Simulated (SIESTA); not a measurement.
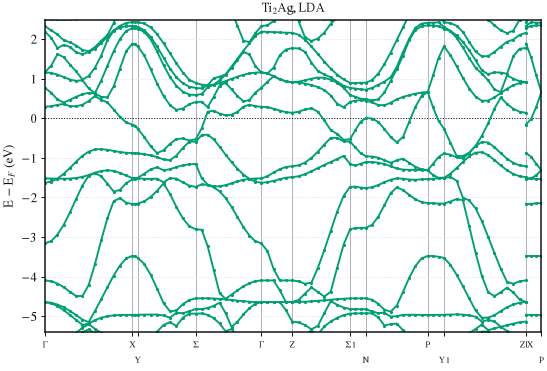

Band structure. Energies are counted from the Fermi level.

> Which Bravais lattice do the labels of the path belong to?

A body-centred tetragonal lattice: the path Γ–X–Y–Σ–Γ–Z–Σ1–N–P–Y1–Z|X–P runs through the special points of its Brillouin zone.

System: Ti₂Ag, space group I4/mmm, 3 atoms in the primitive cell.

```xyz
3
Lattice="-1.4727 1.4727 5.9120 1.4727 -1.4727 5.9120 1.4727 1.4727 -5.9120" Properties=species:S:1:pos:R:3 pbc="T T T"
Ag    0.0000    0.0000    0.0000
Ti    0.0000    0.0000    7.9399
Ti    0.0000    0.0000    3.8840
```

Computed with SIESTA 5.4.2: LDA, PseudoDojo 0.4 standard (LDA files), no spin polarisation, no spin-orbit coupling, 13×13×13 k mesh, Fermi-Dirac smearing of 0.05 eV.

> Does this material conduct, going by its bands?

A metal: 1 band crosses the Fermi level along this path.

The basis of atomic orbitals isn't converged, which shifts gaps and empty levels. The cell is at −8 GPa in this functional. The cell comes from a database of computed structures, and whether it is the stable form of this composition wasn't checked. Bands are joined in order of energy, so crossings between the computed points show as kinks or gaps. In reduced coordinates of the cell that was run, X is (−0.5, 0.5, 0), Y is (−0.5, 0.5, −0.031), Σ is (−0.266, 0.266, −0.266), Z is (0.5, 0.5, −0.5), Σ1 is (0.266, 0.734, −0.734), N is (0, 0.5, −0.5), P is (−0.25, 0.75, −0.25) and Y1 is (0.031, 0.969, −0.5).

The LDA band structure behind this (3 atoms in its input) needed 5.2 min of wall time on one thread of Arm Neoverse V1. Command: `siesta < Ti2Ag.fdf > Ti2Ag.out 2>&1`. The host was shared with other jobs, which can slow a run.
